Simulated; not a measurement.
# Neighbours in AlAs, shell by shell

AlAs, cubic, space group F4̄3m (No. 216), with a = 5.728 Å. This is the relaxed structure, by PBE.

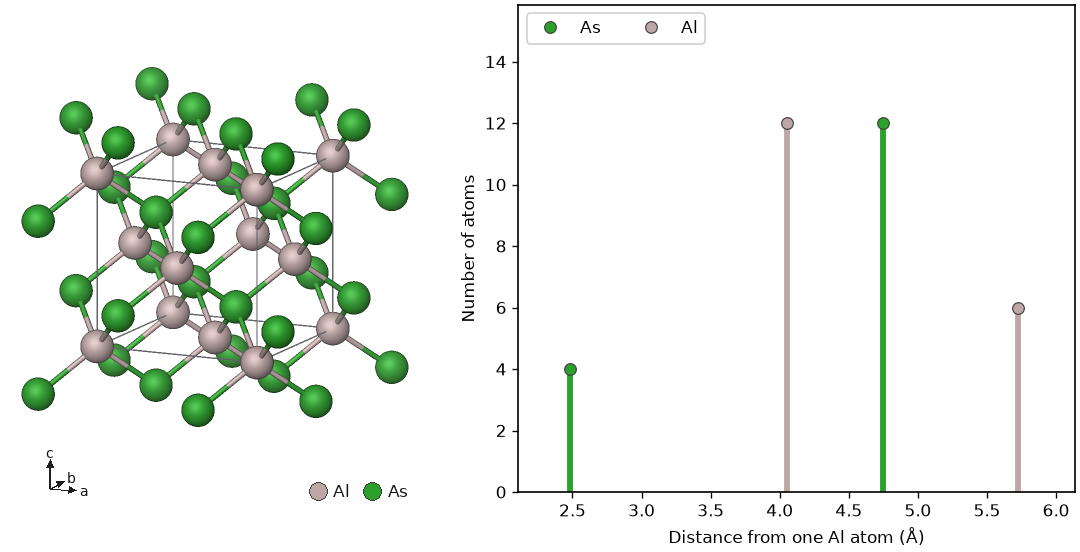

Counting outward from one Al, the atoms come in shells: 4 As at 2.48 Å, 12 Al at 4.05 Å, 12 As at 4.75 Å and 6 Al at 5.73 Å. These are the distances at which a pair distribution function of the crystal peaks. The nearest other Al atoms lie 4.05 Å away, 1.63 times as far as the first shell.

| distance (Å) | element | atoms |
| --- | --- | --- |
| 2.480 | As | 4 |
| 4.050 | Al | 12 |
| 4.749 | As | 12 |
| 5.728 | Al | 6 |

Measured cost: 2 s on 4 threads of Arm Neoverse V2, shared host (cell relaxation, PBE, AlAs, 2 atoms, k-mesh 8×8×8, cutoff 420 eV).
